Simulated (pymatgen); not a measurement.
# TbCoC₂ with part of its Co replaced by Mg

TbCoC₂, orthorhombic, space group Amm2 (No. 38), a = 3.591 Å, b = 4.477 Å and c = 5.977 Å (computed by DFT). Kinematic patterns for neutrons of 1.494 Å, with 40 % of the Co atoms replaced at random by Mg. Each pattern is scaled to its strongest line.

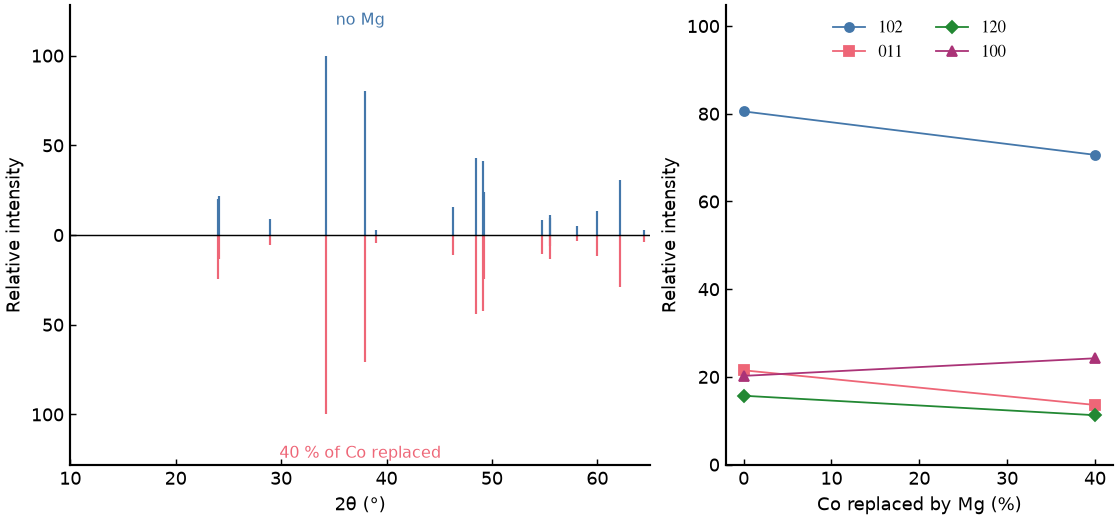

(102) at 37.95° changes most, from 81 % of the strongest line to 71 %. For neutrons Co has a scattering length of 2.5 fm and Mg one of 5.4 fm, so the site's average goes to 3.6 fm. The cell was kept fixed, so the lines stay where they are; in a real solid solution the lattice constants would change too and shift them. The run says nothing on whether this crystal structure is the stable one.

Run times and hardware (pymatgen, neutron powder pattern, TbCoC2): 2 runs, 1.5 to 1.6 s each, on 1 thread of Arm Neoverse V1, shared host.
